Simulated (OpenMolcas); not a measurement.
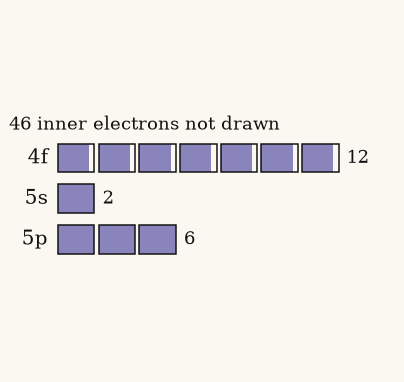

The outer shells of the leading configuration of the lowest level: a box for each of the 2l + 1 orbitals, shaded by the share of the shell that is filled, with the electron count at the right.

## Tm³⁺: multiconfigurational calculation (part 1 of 2)

- system: Tm³⁺, among 6 point charges of −2 e at 2.93 Å, octahedron (Oh), whose field is part of the energies.
- method: state-averaged CASSCF, active space 12 electrons in the shell 4f, basis ANO-RCC-VDZP, DKH2 scalar Hamiltonian, spin-orbit coupling by RASSI with atomic mean-field integrals (OpenMolcas)

Input file:
```
&GATEWAY
Coord
1

Tm 0.0 0.0 0.0
Basis=ANO-RCC-VDZP
Group=XYZ
NoMove
AngMom=0.0 0.0 0.0
AMFI
XField
3 Angstrom 0
2.930000 0.000000 0.000000 -2.000000
0.000000 2.930000 0.000000 -2.000000
0.000000 0.000000 2.930000 -2.000000
&SEWARD
&RASSCF
FileOrb=start.orb
Symmetry=1
Spin=3
nActEl=12 0 0
Inactive=15 12
Ras2=0 7
CIRoot=21 21 1
SDav=21
CIMx=300
Iter=120 100
PrWF=0.3
OrbListing=Nothing
MaxOrb=0
>>> COPY $Project.JobIph JOB001
&RASSCF
FileOrb=start.orb
Symmetry=1
Spin=1
nActEl=12 0 0
Inactive=15 12
Ras2=0 7
CIRoot=28 28 1
SDav=28
CIMx=300
Iter=120 100
PrWF=0.3
OrbListing=Nothing
MaxOrb=0
CIOnly
>>> COPY $Project.JobIph JOB002
&RASSI
NrOfJobIphs=2 21 27
1 2 3 4 5 6 7 8 9 10 11 12 13 14 15 16 17 18 19 20 21
1 2 3 4 5 6 7 8 9 10 11 12 13 14 15 16 17 18 19 20 21 22 23 24 25 26 27
IphNames
JOB001
JOB002
EJob
SpinOrbit
DIPRint=1.0
SOCoupling=1000.0
Subsets=2
Property=9
'ANGMOM' 1 'ANGMOM' 2 'ANGMOM' 3 'MLTPL  1' 1 'MLTPL  1' 2 'MLTPL  1' 3
'AMFI' 1 'AMFI' 2 'AMFI' 3
SOProperty=3
'ANGMOM' 1 'ANGMOM' 2 'ANGMOM' 3
```

The file start.orb holds starting orbitals from an earlier step. A driver script formed the levels outside the program, from RASSI's spin-orbit matrix and the active-space energies, averaged over the components of each term or state.

Hardware: 1 thread of Intel Xeon (Granite Rapids), 64 GiB of memory available, shared host.

Run as:
```bash
OMP_NUM_THREADS=1 MOLCAS_MEM=2252 MOLCAS_PROJECT=a pymolcas a.inp > a.log  # once for each step of the input, in one work folder
```

Output (extracts):
```
--- SEWARD ---
Basis set label: TM.ANO-RCC...7S6P4D2F1G.

      Electronic valence basis set:
      ------------------
      Associated Effective Charge  69.000000 au
      Associated Actual Charge     69.000000 au
      Nuclear Model: Point charge

      Shell  nPrim  nBasis  Cartesian Spherical Contaminant
         s      25       7        X
         p      22       6        X
         d      15       4                 X
         f      11       2                 X
         g       4       1                 X
                  Relativistic Douglas-Kroll-Hess integrals:
                    - DKH order of Hamiltonian: 2
                    - DKH order of Properties : 0
                  Atomic mean-field integrals
--- RASSCF ---
Wave function specifications:
      -----------------------------

      Number of closed shell electrons          54
      Number of electrons in active shells      12
      Max number of holes in RAS1 space          0
      Max nr of electrons in RAS3 space          0
      Number of inactive orbitals               27
      Number of active orbitals                  7
      Number of secondary orbitals              34
      Spin quantum number                      1.0
      State symmetry                             1
Orbital specifications:
      -----------------------

      Symmetry species                           1   2
                                                ag  au
      Frozen orbitals                            0   0
      Inactive orbitals                         15  12
      Active orbitals                            0   7
      RAS1 orbitals                              0   0
      RAS2 orbitals                              0   7
      RAS3 orbitals                              0   0
      Secondary orbitals                        21  13
      Deleted orbitals                           0   0
      Number of basis functions                 36  32
      Number of CSFs                            21
      Number of root(s) required                21
      Iter CI   SX   CI       RASSCF       Energy    max ROT     max BLB   max BLB  Level Ln srch  Step   QN
          iter iter root      energy       change     param      element    value   shift minimum  type update
 Nr of preliminary CI iterations:   1
      Total energies have been shifted. Add               -13000.00 au
        1   1    7    0  -559.67190904    0.00E+00  -6.46E-02   16  29 2  4.29E-01*  0.02   0.00    SX    NO
        2   1    8    0  -559.69819705   -2.63E-02* -7.33E-02   14  27 2 -4.38E-01*  0.00   0.00    SX    NO
        3   1    7    0  -559.66364952    3.45E-02*  7.55E-02   16  29 2  5.05E-01*  0.02   0.00    SX    NO
        4   1    8    0  -559.66722147   -3.57E-03* -7.90E-02   14  27 2 -4.77E-01*  0.00   0.00    SX    NO
        5   1    7    0  -559.63318572    3.40E-02* -2.46E-02   14  27 2  5.50E-01*  0.04   0.48    LS   YES
        6   1    7    0  -559.80642996   -1.73E-01* -2.97E-02   14  27 2  2.17E-01*  0.00   1.66    SX   YES
        7   1    8    0  -559.81823710   -1.18E-02* -2.50E-02   14  27 2 -1.69E-01*  0.00   0.55    SX   YES
        8   1    7    0  -559.82209746   -3.86E-03* -2.27E-02   14  27 2  1.55E-01*  0.00   0.53    SX   YES
        9   1    8    0  -559.82510752   -3.01E-03*  2.11E-02   14  27 2 -1.38E-01*  0.00   0.52    SX   YES
       10   1    7    0  -559.82623843   -1.13E-03*  2.01E-02   14  27 2  1.35E-01*  0.00   0.51    SX   YES
       11   1    8    0  -559.82759147   -1.35E-03*  1.93E-02   14  27 2 -1.25E-01*  0.00   0.51    SX   YES
       12   1    7    0  -559.82798520   -3.94E-04* -1.88E-02   14  27 2  1.25E-01*  0.00   0.51    SX   YES
       13   1    8    0  -559.82875993   -7.75E-04*  1.84E-02   14  27 2 -1.19E-01*  0.00   0.51    SX   YES
       14   1    7    0  -559.82886246   -1.03E-04*  1.81E-02   14  27 2  1.20E-01*  0.00   0.50    SX   YES
       15   1    7    0  -559.82937815   -5.16E-04*  1.79E-02   14  27 2 -1.15E-01*  0.00   0.51    SX   YES
       16   1    7    0  -559.82934244    3.57E-05* -1.28E-02   14  27 2  1.17E-01*  0.00   0.50    SX   YES
       17   1    7    0  -559.83711768   -7.78E-03*  3.87E-03   14  27 2 -4.99E-02*  0.00   0.70    QN   YES
       18   1    5    0  -559.83890010   -1.78E-03*  3.00E-05   12  25 2  1.71E-04*  0.00   1.00    QN   YES
       19   1    4    0  -559.83890014   -3.75E-08* -4.38E-06   12  25 2  2.29E-05   0.00   1.15    QN   YES
       20   1    3    0  -559.83890014   -7.09E-10  -1.48E-07   16  25 2  6.07E-07   0.00   1.01    QN   YES
      Convergence after 20 iterations
       21   1    3    0  -559.83890014   -1.27E-11  -1.48E-07   16  25 2  1.33E-07   0.00   1.01    QN   YES
      Natural orbitals and occupation numbers for root  1
      sym 2:   1.918793   2.000000   1.918793   1.341686   1.739520   1.739520   1.341686
      Natural orbitals and occupation numbers for root  2
      sym 2:   1.675930   1.958230   1.365840   2.000000   1.365840   1.958230   1.675930
      Natural orbitals and occupation numbers for root  3
      sym 2:   1.354747   1.354747   1.701531   2.000000   1.943723   1.701531   1.943723
::    RASSCF root number  1 Total energy: -13559.87543013
::    RASSCF root number  2 Total energy: -13559.87543013
::    RASSCF root number  3 Total energy: -13559.87543013
::    RASSCF root number  4 Total energy: -13559.87533161
::    RASSCF root number  5 Total energy: -13559.87533161
::    RASSCF root number  6 Total energy: -13559.87495781
::    RASSCF root number  7 Total energy: -13559.87495781
::    RASSCF root number  8 Total energy: -13559.87495781
::    RASSCF root number  9 Total energy: -13559.87474145
::    RASSCF root number 10 Total energy: -13559.87474145
::    RASSCF root number 11 Total energy: -13559.87474145
::    RASSCF root number 12 Total energy: -13559.83907643
::    RASSCF root number 13 Total energy: -13559.83893835
::    RASSCF root number 14 Total energy: -13559.83893835
::    RASSCF root number 15 Total energy: -13559.83893835
::    RASSCF root number 16 Total energy: -13559.83879348
::    RASSCF root number 17 Total energy: -13559.83879348
::    RASSCF root number 18 Total energy: -13559.83879348
::    RASSCF root number 19 Total energy: -13559.70619322
::    RASSCF root number 20 Total energy: -13559.70619322
::    RASSCF root number 21 Total energy: -13559.70619322
--- RASSCF ---
Wave function specifications:
      -----------------------------

      Number of closed shell electrons          54
      Number of electrons in active shells      12
      Max number of holes in RAS1 space          0
      Max nr of electrons in RAS3 space          0
      Number of inactive orbitals               27
      Number of active orbitals                  7
      Number of secondary orbitals              34
      Spin quantum number                      0.0
      State symmetry                             1
Orbital specifications:
      -----------------------

      Symmetry species                           1   2
                                                ag  au
      Frozen orbitals                            0   0
      Inactive orbitals                         15  12
      Active orbitals                            0   7
      RAS1 orbitals                              0   0
      RAS2 orbitals                              0   7
      RAS3 orbitals                              0   0
      Secondary orbitals                        21  13
      Deleted orbitals                           0   0
      Number of basis functions                 36  32
      Number of CSFs                            28
      Number of root(s) required                28
      Iter CI   SX   CI       RASSCF       Energy    max ROT     max BLB   max BLB  Level Ln srch  Step   QN
          iter iter root      energy       change     param      element    value   shift minimum  type update
 Nr of preliminary CI iterations:   1
        1   1    0    0-13559.75390316    0.00E+00   0.00E+00   18  31 2 -8.02E-03*  0.00   0.00    SX    NO
      Natural orbitals and occupation numbers for root  1
      sym 2:   1.204857   1.819495   1.969852   1.191735   1.974025   1.840063   1.999974
      Natural orbitals and occupation numbers for root  2
      sym 2:   1.865464   1.987270   1.254763   1.971339   1.173610   1.998953   1.748601
      Natural orbitals and occupation numbers for root  3
      sym 2:   1.971374   1.982125   1.999679   1.183442   1.783919   1.850916   1.228544
::    RASSCF root number  1 Total energy: -13559.83454772
::    RASSCF root number  2 Total energy: -13559.83454772
::    RASSCF root number  3 Total energy: -13559.83454772
::    RASSCF root number  4 Total energy: -13559.83385877
::    RASSCF root number  5 Total energy: -13559.83385877
::    RASSCF root number  6 Total energy: -13559.83368405
::    RASSCF root number  7 Total energy: -13559.83368405
::    RASSCF root number  8 Total energy: -13559.83368405
::    RASSCF root number  9 Total energy: -13559.83344002
::    RASSCF root number 10 Total energy: -13559.74793437
::    RASSCF root number 11 Total energy: -13559.74793437
::    RASSCF root number 12 Total energy: -13559.74734208
::    RASSCF root number 13 Total energy: -13559.74734208
::    RASSCF root number 14 Total energy: -13559.74734208
::    RASSCF root number 15 Total energy: -13559.72090354
::    RASSCF root number 16 Total energy: -13559.72090354
::    RASSCF root number 17 Total energy: -13559.72086114
::    RASSCF root number 18 Total energy: -13559.72086114
::    RASSCF root number 19 Total energy: -13559.72086114
::    RASSCF root number 20 Total energy: -13559.72072793
::    RASSCF root number 21 Total energy: -13559.72029998
::    RASSCF root number 22 Total energy: -13559.72029998
::    RASSCF root number 23 Total energy: -13559.72029998
::    RASSCF root number 24 Total energy: -13559.72017919
::    RASSCF root number 25 Total energy: -13559.72017919
::    RASSCF root number 26 Total energy: -13559.72017919
::    RASSCF root number 27 Total energy: -13559.72007362
::    RASSCF root number 28 Total energy: -13559.49891105
```

(Continued in part 2.) Outcome of the run: converged.

Run time: the OpenMolcas run behind this took 7.5 s of wall time on one thread of Intel Xeon 6975P-C (Granite Rapids). The machine was shared with other jobs.
